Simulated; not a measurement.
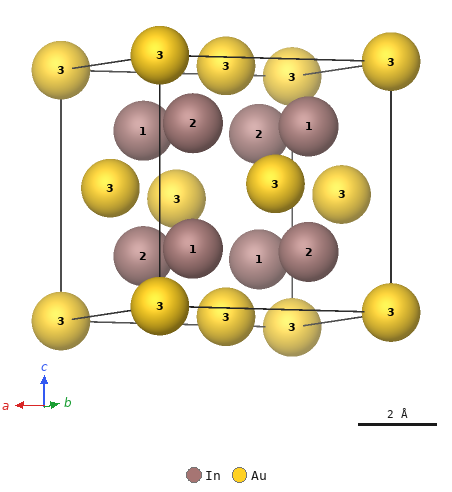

*The structure as given in the input (spheres-only view of the cell 4 times as large as that of the calculation, set on its symmetry axes, seen at an oblique angle; atoms are numbered from 1 in the order of the input).*

# In2Au: single-point calculation

In2Au (Fm-3m, 3 atoms in the cell), computed with DFT PBE, scalar-relativistic, plane waves, PAW, no spin polarisation.

The structure derives from an entry of the Crystallography Open Database. Figures and captions count atoms from 1; the log counts them from 0 in places.

What the program printed:
```
scf.n_extra_bands = 6 over 23 filled bands (N_el = 45.0): the run solves 29 bands
Engine: dft, aarch64-unknown-linux-gnu
Pseudopotentials: kind: paw
Pseudopotential: In, paw, valence charge 13, recommended cutoff 420 eV (normal), In.paw
Pseudopotential: Au, paw, valence charge 19, recommended cutoff 420 eV (normal), Au.paw
Functional definition: PBE
  parameter kappa = 0.804
  parameter beta = 0.06672455060314922
  exchange = pbe_x(kappa = kappa, mu = beta*pi^2/3)
  correlation = pbe_c(beta = beta)
Crystal: 3 atoms, lattice volume = 68.720 Å³
Basis set: ecut = 500 eV, 1807 PW (Γ), exchange–correlation on 72×72×72 points (8 copies of the dense FFT grid, shifted against one another)
Bands: 29, of which v1, the nominal top of the filled ones, is band 23 counted from 1 (22 counted from 0)
Symmetry: 48 space group operations
Space group: Fm-3m (ITA 225), of the structure as read, at distance tolerance 4.1e-5 Å
k-points: 47 of 1000
Non-local potential: In, projectors of the file, l = 0: 2, l = 1: 2, l = 2: 2, l = 3: 2
Non-local potential: Au, projectors of the file, l = 0: 3, l = 1: 2, l = 2: 2, l = 3: 1
PAW form: soft (Blöchl's): semilocal exchange-correlation on the pseudo side does not see the compensation charge
PAW one-centre angular grid: In, 590 points (default); XC on 64 Gauss nodes
PAW one-centre angular grid: Au, 590 points (default); XC on 64 Gauss nodes
Initial density: read from a saved state, or passed on in memory by an earlier SCF of this step, an earlier step, the calling program or the single point that the run made first
Stability of the state it starts from, as read at its close in the unpolarized treatment: not read negative (Ritz values of 1 − χ₀K, real part plus size of imaginary part, from 0.97 to 1.3, by its mixing steps under the symmetry group of the SCF that read it)
Initial wavefunctions: pseudopotential atomic-orbital guess
Functional: x = pbe(κ = 0.804, μ = 0.2195149727645171), c = pbe(β = 0.06672455060314922)
iter 1 solved again at ethr=1.70e-8 eV; its pass at ethr=3.10e-3 eV (dr2=7.66e-6 eV) is discarded
SCF iter   1: F=—  HF=-24345.654965 eV  |F-HF|=—  |Δ(HF+E_count)|=         —  Δρ=4.88e-6  dr2=1.15e-8  ethr=1.70e-8  ⟨swp⟩=4.0  Hψ=10061  notcnv=0
preconditioner: auto → LDOS  [metal: Δε(μ)=0.049 eV  Ē_g=15.136 eV  σ=0.050 eV  W_gap=0.43  n_scr=14 (ndim 8)  ℏωp=27.2 eV  f_vac=0.043  D(μ)=1.93/eV (n_scr^D=14)  β→1.0]
SCF iter   2: F=-24345.654966 eV  HF=-24345.654966 eV  |F-HF|=5.63e-9  |Δ(HF+E_count)|=   2.30e-7  Δρ=3.24e-6  dr2=7.19e-9  ethr=2.56e-11  ⟨swp⟩=6.6  Hψ=6225  notcnv=0
SCF 1 converged in 2 iterations: F = -24345.654966 eV  dr2 = 7.19e-9
  greatest PAW one-centre occupation: 1.000 electrons in one spin orbital (limit 2), on the Au atom at site 2 (counted from 0), in its partial waves of l = 0
SCF converged after 2 iterations
Free energy (F): -24345.654966 eV
Harris-Foulkes:  -24345.654966 eV  (|F-HF|=5.63e-9)
Internal energy: -24345.652557 eV  (E = F + TS)
E sigma→0 (E₀):  -24345.653761 eV
Entropy (-TS):   -0.002408 eV (-0.803 meV/atom)
Fermi energy:    12.996308 eV
--- Per-component energies (eV) ---
  E_band       = -349.323365
  E_kinetic    = 1092.281375
  E_local      = -4662.659219  (includes V_loc(G=0)·N_el)
  E_nonlocal   = 804.667616
  E_hartree    = 1929.408973
  E_xc         = -660.870002
  E_vxc        = -476.878770  (∫ρ·V_xc dr)
  E_paw        = -18014.500866  (= ΣΔE_a)
  E_vpaw       = -965.547979  (= ΣTr[D̂ρ^β])
  E_aug_tail   = 0.000755  (compensation charges beyond the density's cutoff)
  E_ewald      = -4833.981188
  E_smearing   = -0.002408  (= −TS)
  E_closure    = -0.000000  (closes the sum)
  Σ components = -24345.654966   (vs F -24345.654966, Δ=0.00e0)
--- Forces (eV/Å), atoms counted from 1 ---
  atom   1  In     0.00000000     0.00000000    -0.00000000
  atom   2  In     0.00000000     0.00000000     0.00000000
  atom   3  Au    -0.00000000     0.00000000     0.00000000
  max |Σ_I F_I| component: 8.33e-17 eV/Å
--- Band table (eV; the first three rows and the last of 47) ---
  k-point 0: bands = ["-93.4686", "-44.8867", "-44.8867", "-44.8867", "-1.9477", "-1.9477", "-1.7941", "-1.7941", "-1.7941", "-1.5170", "-1.5170", "-1.5170", "-1.3161", "-1.3161", "2.9723", "7.3274", "7.3274", "7.3274", "8.1855", "8.1855", "13.3263", "16.0957", "16.0957", "16.0957", "16.7494", "16.7494", "16.7494", "17.2048", "18.5811"]
  k-point 1: bands = ["-93.4686", "-44.8868", "-44.8867", "-44.8867", "-1.9327", "-1.9327", "-1.7944", "-1.7870", "-1.7870", "-1.5231", "-1.5231", "-1.5193", "-1.3328", "-1.3328", "3.0926", "7.2458", "7.3610", "7.3610", "8.1722", "8.1722", "13.0932", "14.8078", "15.5865", "15.5865", "16.8340", "17.1380", "17.1380", "18.1046", "18.6387"]
  k-point 2: bands = ["-93.4686", "-44.8868", "-44.8867", "-44.8867", "-1.8892", "-1.8892", "-1.7903", "-1.7664", "-1.7664", "-1.5412", "-1.5412", "-1.5312", "-1.3803", "-1.3803", "3.4468", "7.0452", "7.4451", "7.4451", "8.1453", "8.1453", "11.8176", "14.3545", "14.9187", "14.9187", "16.8510", "17.2010", "17.2010", "18.1483", "19.2068"]
  k-point 46: bands = ["-93.4686", "-44.8869", "-44.8869", "-44.8868", "-1.8250", "-1.8084", "-1.7850", "-1.7093", "-1.6428", "-1.6342", "-1.6063", "-1.5332", "-1.5241", "-1.4382", "6.5178", "6.5693", "7.2809", "7.7810", "8.0265", "8.4345", "8.7274", "9.4668", "10.8743", "15.6051", "17.4300", "17.7846", "19.5349", "21.7929", "23.3768"]
--- Band densities, each state counted as filled ---
  window                                       electrons  max residual (eV)  cut levels
  e_range: [-0.25, 0.25]                        0.490000             4.3e-4           0
  e_range: [-1.2, 0]                            1.426000             2.1e-6           0
  e_range: [0, 1.2]                             1.002000             4.3e-4           0
  e_range: [-10.04, -6.68]                      1.922000             2.3e-6           0
  e_range: [-6.68, -3.34]                      11.512000             2.3e-6           0
  e_range: [-14.97, -14.28]                    20.000000             2.4e-6           0
```

This output came from the following input.

Input file:
```yaml
crystal:
  lattice:
    - [0.0, 3.251, 3.251]
    - [3.251, 0.0, 3.251]
    - [3.251, 3.251, 0.0]
  atoms:
    - { symbol: In, position: [0.25, 0.25, 0.25] }
    - { symbol: In, position: [0.75, 0.75, 0.75] }
    - { symbol: Au, position: [0.0, 0.0, 0.0] }
basis:
  ecutwfc: 500
  fft_grid_basis: typed
kpoints:
  mp_grid: { grid: [10, 10, 10] }
hamiltonian:
  xc: pbe
  pseudopotentials: { kind: paw }
scf:
  occupations: { method: gaussian, width: 0.05 }
  n_extra_bands: 6
output:
  forces: true
  stress: false
  eigenvalues: true
  bader: false
  write_density: false
  volumetric_format: npy
  band_densities:
    - { e_range: [-0.25, 0.25] }
    - { e_range: [-1.2, 0.0] }
    - { e_range: [0.0, 1.2] }
    - { e_range: [-10.04, -6.68] }
    - { e_range: [-6.68, -3.34] }
    - { e_range: [-14.97, -14.28] }
  dos:
    e_range: [-30, 8]
    de: 0.02
    method: { smearing: { sigma: 0.03, scheme: gaussian } }
    projected: { site_lists: { Au: [Au], In: [In] } }
checkpoint:
  read: start.run
  write: ck
  compress: false
  write_wavefunctions: false
  write_every: 100000
```

Launched with:
```bash
dft run input.yaml --threads 1 --pin off --max-ram 2560MiB --backend cpu --events-out ev --progress --plain --runs-dir out
```

Results in brief:

| quantity | value |
| --- | --- |
| outcome | converged |
| space group (tolerance 0.01 Å) | Fm-3m (225) |
| electrons treated | 45 |
| free energy | −24345.6550 eV |
| Fermi energy | 12.996 eV |
| gap on the k-point mesh | none (metallic) |
| largest force (length of the vector) | under 0.001 eV/Å |
| hardware | 1 thread of Arm Neoverse N1, 98 GiB of memory available, shared host |
| wall time | 12 s |
| peak memory | 0.4 GiB |

Remarks:

Spin–orbit coupling is left out, which matters for Au.
